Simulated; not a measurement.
# SiC (F-43m): Ag_Si, q = −1, part 2 of 2

Wanted: the geometry of Ag_Si at charge −1 in SiC (F-43m), and the states that it brings. We take a cell of 54 host atoms with 1 Si taken out and 1 Ag put in.

Plane-wave PAW DFT, r2SCAN; relaxation and single points of a defect supercell at fixed charge in a uniform background.

So far: Set-up; Relaxation, r2SCAN.

## Step 2: Relaxation, r2SCAN (continued)

Level of this step: plane-wave PAW DFT, r2SCAN; relaxation of all atoms of a defect supercell at fixed charge in a uniform background; PAW set soft_1.

Step by step:

| step | energy less that of the first step (eV) | largest force component (eV/Å) |
| --- | --- | --- |
| 1 | 0.0000 | 5.5694 |
| 2 | -3.2918 | 2.3425 |
| 3 | -4.0413 | 0.4639 |
| 4 | -4.0418 | 0.3920 |
| 5 | -4.0736 | 0.0303 |
| 6 | -4.0739 | 0.0182 |
| 7 | -4.0739 | 0.0075 |
| 8 | -4.0740 | 0.0034 |

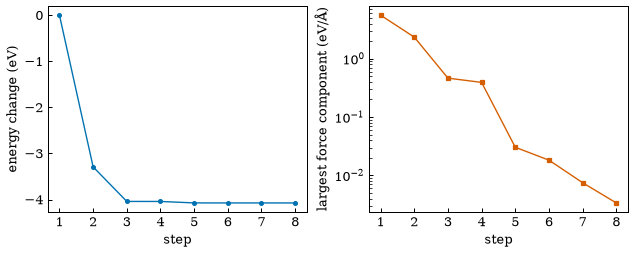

Energy and largest force along the relaxation.

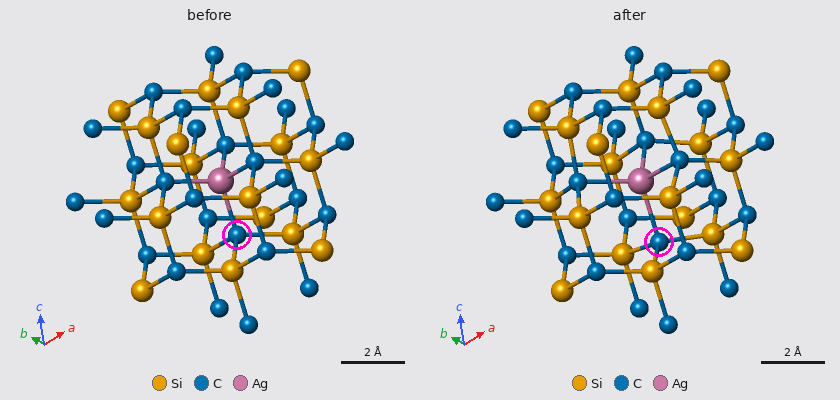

Before and after: the atoms that start within 5 Å of the centre. C34, which moves most, is ringed if it is among them.

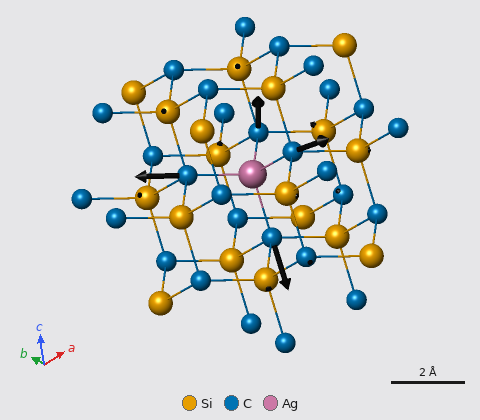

Displacements in the relaxation from the typed sites near the centre, exaggerated, the mean shift taken out; the longest in the cell stands for 0.24 Å.

The atoms that moved most (Å, from the sites as typed, ahead of the random displacement, the mean shift of all atoms taken out):

| atom | dx | dy | dz | length |
| --- | --- | --- | --- | --- |
| C34 | -0.160 | -0.143 | 0.107 | 0.240 |
| C30 | -0.157 | 0.130 | -0.116 | 0.235 |
| C18 | 0.146 | -0.138 | -0.113 | 0.230 |
| C36 | 0.151 | 0.133 | 0.108 | 0.229 |
| Si53 | 0.028 | -0.002 | -0.014 | 0.031 |
| Si23 | 0.007 | 0.022 | -0.011 | 0.025 |
| Si33 | -0.020 | -0.013 | -0.005 | 0.024 |
| Si31 | 0.011 | 0.003 | 0.013 | 0.017 |

The largest force component ends at 0.0034 eV/Å, within the tolerance of 0.02 eV/Å. The energy fell by 4.07 eV, counted from the randomly displaced start.

Neighbours of Ag35 at the end:

| atom | distance (Å) |
| --- | --- |
| C36 | 2.114 |
| C34 | 2.118 |
| C30 | 2.119 |
| C18 | 2.121 |
| Si53 | 3.067 |
| Si21 | 3.073 |
| Si25 | 3.076 |
| Si51 | 3.078 |
| Si23 | 3.078 |
| Si17 | 3.083 |
| Si13 | 3.087 |
| Si29 | 3.089 |
| Si47 | 3.091 |
| Si31 | 3.093 |
| Si5 | 3.097 |
| Si33 | 3.101 |

## Step 3: Single point

This run also reports how far each state near the gap is spread.

qm1.point/input.yaml reads:

```yaml
crystal:
  checkpoint: "../qm1.relax.run"
  host: checkpoint
total_charge: -1
basis:
  ecutwfc: 500
  xc_grid: 2
hamiltonian:
  xc: r2scan
  pseudopotentials: { kind: paw, paw: { folder: soft_1 } }
kpoints:
  mp_grid: { grid: [2, 2, 2], shift: [0.5, 0.5, 0.5] }
scf:
  occupations: { method: fixed }
  max_iter: 60
output:
  forces: true
  eigenvalues: true
  charged_corrections:
    epsilon: 7.06
    static_epsilon: 10.43
    defect_position: [0.333333, 0.666667, 0.666667]
  eigenstates: { localisation: true }
  populations: true
  band_densities: [{ bands: [v1, v1] }, { bands: [c1, c1] }]
  write_density: true
  write_potential: true
  volumetric_format: npy
  elf: true
checkpoint:
  read: "../qm1.relax.run"
  write: "../qm1.point.run"
  compress: false
  write_wavefunctions: false
  write_every: 100000
```

On the command line:

```console
$ dft run input.yaml --threads 4 --pin off --max-ram 7536MiB --backend cpu --events-out ev --progress --plain --runs-dir out
```

Numbers of over 12 decimals in the logs are rounded to 6 here.

Output:

```text
[...]
crystal.checkpoint: the structure is that of <dir>, a `relax` run, at its step 8: its result, under r2scan at a charge of -1 e; 54 atoms read, 0 with a starting moment; crystal.structure_sha256 for this input is
[...]
Crystal: 54 atoms, lattice volume = 558.142 Å³
Basis set: ecut = 500 eV, 14163 PW (Γ), exchange–correlation on 144×144×144 points (8 copies of the dense FFT grid, shifted against one another)
Bands: 170, of which v1, the nominal top of the filled ones, is band 116 counted from 1 (115 counted from 0)
Symmetry: 1 space group operations
[...]
k-points: 4 of 8 (time reversal used)
[...]
Stability of the state it starts from, as read at its close in the unpolarized treatment: not read negative (Ritz values of 1 − χ₀K, real part plus size of imaginary part, from 1.0 to 1.6, by its mixing steps under no symmetry)
[...]
SCF iter   1: F=—  HF=-31013.208197 eV  |F-HF|=—  |Δ(HF+E_count)|=         —  Δρ=1.05e-6  dr2=1.09e-8  dr2_τ=5.00e-10  ethr=1.49e-11  ⟨swp⟩=3.0  Hψ=1601  notcnv=0
[...]
SCF iter   2: F=-31013.208197 eV  HF=-31013.208197 eV  |F-HF|=5.74e-8  |Δ(HF+E_count)|=   3.07e-9  Δρ=2.48e-6  dr2=6.87e-8  dr2_τ=3.20e-9  ethr=4.71e-12  ⟨swp⟩=8.0  Hψ=3568  notcnv=0
SCF 1 converged in 2 iterations: F = -31013.208197 eV  dr2 = 6.87e-8
[...]
SCF converged after 2 iterations
Free energy (F): -31013.208197 eV
[...]
Internal energy: -31013.208197 eV  (E = F + TS)
E sigma→0 (E₀):  -31013.208197 eV
Fermi energy:    10.926500 eV
[...]
--- Forces (eV/Å), atoms counted from 1 ---
  atom   1  Si    -0.00030032     0.00022038    -0.00014005
  atom   2  C     -0.00044643     0.00019978     0.00014889
  [... 10 atoms left out ...]
  atom  13  Si     0.00018097     0.00033654    -0.00075698
  [... 3 atoms left out ...]
  atom  17  Si     0.00006136    -0.00056439    -0.00022610
  atom  18  C     -0.00248403     0.00092247    -0.00085366
  [... 2 atoms left out ...]
  atom  21  Si    -0.00215438    -0.00114293     0.00070575
  [... 3 atoms left out ...]
  atom  25  Si    -0.00102628     0.00000045    -0.00051028
  [... 4 atoms left out ...]
  atom  30  C      0.00204938     0.00330656    -0.00116557
  [... 3 atoms left out ...]
  atom  34  C      0.00133281     0.00054558    -0.00061396
  atom  35  Ag     0.00130357    -0.00343683     0.00162624
  atom  36  C     -0.00166928     0.00307483    -0.00061676
  [... 16 atoms left out ...]
  atom  53  Si     0.00005310    -0.00067968    -0.00040035
  [... 1 atom left out ...]
  max |Σ_I F_I| component: 3.71e-3 eV/Å
--- Charged-cell corrections in eV (Makov–Payne, q = -1.000 e, ε = 7.060 of the electrons, 10.430 with the ions) ---
[...]
E_corr1          = +0.357746  (monopole, q²α_M/2εL)
  F Makov-Payne    = n/a  (the rows are of the electrons' constant alone; dft place-levels tells what screens the charge)
[...]
--- Band table (eV) ---
[...]
[... further k-points left out ...]
--- Löwdin populations: 54 sites ---
  site symbol       q [e]
     0     Si      2.9579
     1      C      4.9773
  [... 10 atoms left out ...]
    12     Si      2.9672
  [... 3 atoms left out ...]
    16     Si      2.9645
    17      C      4.9914
  [... 2 atoms left out ...]
    20     Si      2.9739
  [... 3 atoms left out ...]
    24     Si      2.9737
  [... 4 atoms left out ...]
    29      C      4.9861
  [... 3 atoms left out ...]
    33      C      4.9754
    34     Ag     18.0365
    35      C      5.0997
  [... 16 atoms left out ...]
    52     Si      2.9661
  [... 1 atom left out ...]
  spilling = 0.010201 (of n_electrons = 232.000000)
--- Band densities, each state counted as filled ---
  window                                       electrons  max residual (eV)  cut levels
  bands: [v1, v1]                               2.000000             1.8e-9           0
  bands: [c1, c1]                               2.000000             4.2e-5           0
```

Elapsed: 23 s, on 4 threads of Arm Neoverse V2, shared host; peak memory 2.5 GiB; 89 s of CPU time.

From eigenstates.tsv, first k-point; energies on the run's zero. The participation number counts the atoms that a state is spread over, of 54; bands count from 0.

| spin | band | energy (eV) | occupation | participation | largest share on | share |
| --- | --- | --- | --- | --- | --- | --- |
| both | 110 | 8.927 | 2.00 | 34.9 | C36 | 0.07 |
| both | 111 | 8.940 | 2.00 | 34.8 | C36 | 0.07 |
| both | 112 | 9.341 | 2.00 | 34.2 | C48 | 0.05 |
| both | 113 | 9.343 | 2.00 | 34.1 | C38 | 0.05 |
| both | 114 | 10.590 | 2.00 | 7.1 | C36 | 0.30 |
| both | 115 | 10.927 | 2.00 | 7.5 | C18 | 0.25 |
| both | 116 | 10.968 | 0.00 | 8.0 | C34 | 0.25 |
| both | 117 | 12.577 | 0.00 | 47.6 | Si37 | 0.03 |
| both | 118 | 12.603 | 0.00 | 47.7 | Si9 | 0.03 |
| both | 119 | 12.606 | 0.00 | 47.4 | Si9 | 0.03 |
| both | 120 | 13.386 | 0.00 | 43.2 | Si41 | 0.04 |

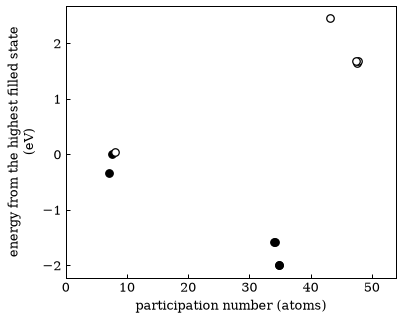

States next to the filling edge at the first k-point: energy against spread. Filled marks are occupied, open marks empty.

Löwdin populations of the atoms near the centre, and their excess over far atoms of the same element, which can also hold differences between inequivalent host sites (the log counts sites from 0):

| atom | distance from the centre (Å) | electrons | excess |
| --- | --- | --- | --- |
| Ag35 | 0.01 | 18.036 | - |
| C30 | 2.12 | 4.986 | 0.006 |
| C18 | 2.12 | 4.991 | 0.011 |
| C36 | 2.12 | 5.100 | 0.120 |
| C34 | 2.12 | 4.975 | -0.005 |
| Si25 | 3.07 | 2.974 | 0.014 |
| Si53 | 3.07 | 2.966 | 0.007 |
| Si17 | 3.08 | 2.964 | 0.005 |

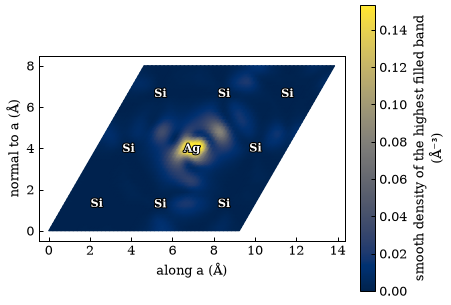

Smooth density of the highest filled band in the ac plane at fractional y = 0.667, through the centre, with atoms of Si and Ag within 0.45 Å of it.

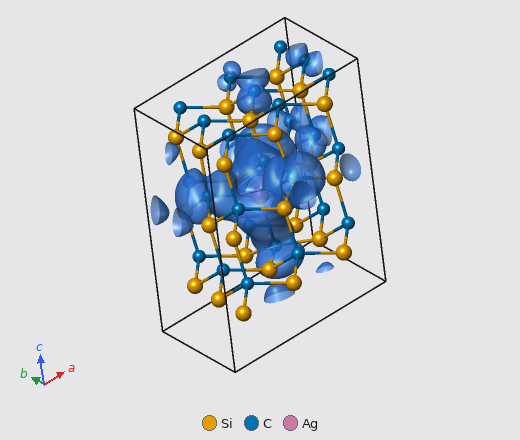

Surface of smooth density of the highest filled band = 0.01 Å⁻³, which holds about 70 % of the integral of its size.

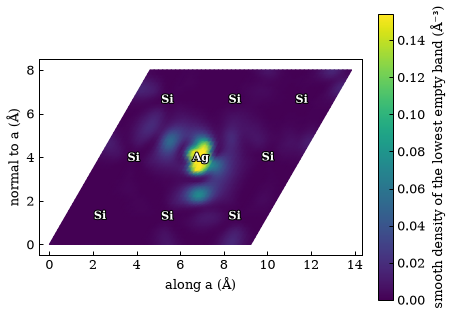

Smooth density of the lowest empty band in the ac plane at fractional y = 0.667, through the centre, with atoms of Si and Ag within 0.45 Å of it.

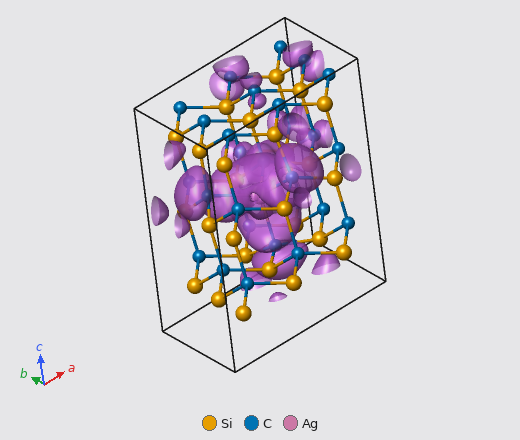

Surface of smooth density of the lowest empty band = 0.011 Å⁻³, which holds about 70 % of the integral of its size.

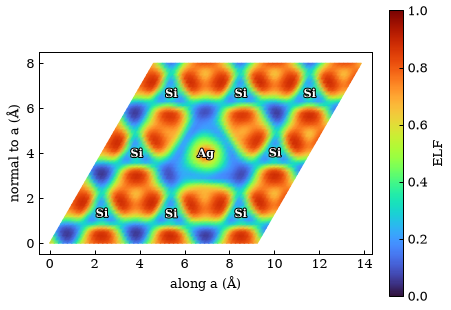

ELF in the ac plane at fractional y = 0.667, through the centre, with atoms of Si and Ag within 0.45 Å of it. It is the smooth field of the valence electrons, not physical close to the nuclei.

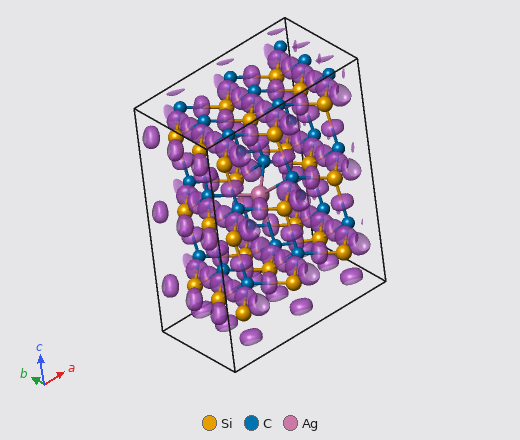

Surface of ELF = 0.85.

From the caveats of place-levels on the r2SCAN run of this state at a 2×2×2 shifted mesh, each cut to its opening words:

- charge −1: its alignment with the host at atomic sites is doubtful: the mean over the far sites moves by +0.1896 eV from their farther parts to their nearer, more than [...]
- charge −1: filled levels lie above empty ones at the fixed electron count

## Step 4: Summary of results

| Property | Result |
| --- | --- |
| charge | −1 |
| total moment | none, the run has no spin polarisation |
| energy over the lowest state of this charge, uncorrected | 0.23 eV |
| energy gained in the first finished relaxation of this state as set up | 4.07 eV, from the randomly displaced start |
| largest displacement from the ideal sites | 0.24 Å |
| neighbours of Ag35 | C 2.11, C 2.12, C 2.12, C 2.12, Si 3.07, Si 3.07, Si 3.08, Si 3.08, Si 3.08, Si 3.08, Si 3.09, Si 3.09, Si 3.09, Si 3.09 Å |
| correction by place-levels, image charge and alignment (r2SCAN) | -0.05 eV |
| move of Ag35 off its site | 0.01 Å |
| states at the filling edge | highest filled above lowest empty |

What this shows: At charge −1 the cell relaxes by 4.07 eV from its start (a figure that depends in part on that start) in its first finished relaxation; after the last one (r2SCAN) atoms stand up to 0.24 Å from the ideal sites. place-levels (r2SCAN) holds charge −1 at 2 μB (lowest) and 0 μB (0.23 eV over the lowest), and puts (0/−1) at 1.15 eV above the valence top, with a gap of 1.71 eV. Another run of this charge, with another spin or start, lies 0.23 eV lower under r2SCAN at a 2×2×2 shifted mesh, so this is not the ground state. The energy fell by 4.074 eV from the randomly displaced start; against the sites as typed, C34 ends farthest off, by 0.24 Å, once the mean shift is taken out. Under r2SCAN at a 2×2×2 shifted mesh, the highest filled level lies above the lowest empty one, over k-points or spin channels, which fixed occupations don't describe. Limits: r2SCAN makes the gap too small and tends to spread out bound carriers; spin–orbit coupling, which can matter with heavy atoms, is left out.

[Logs are printed without paths, hosts, clocks, repeated set-up lines and the standing remarks that a program may print on its own settings, such as how far it seeks lower states.]

[Hosts, paths, dates, database ids (printed as entryN), source tags and the programs' standing remarks are cut or masked in the printed files.]

[A defect's name tells the site on which it was built; relaxed atoms can leave that site.]

[For some hosts the program warned that the k-mesh of the response run may be too coarse for force constants and the static dielectric constant; such warnings are not shown here.]
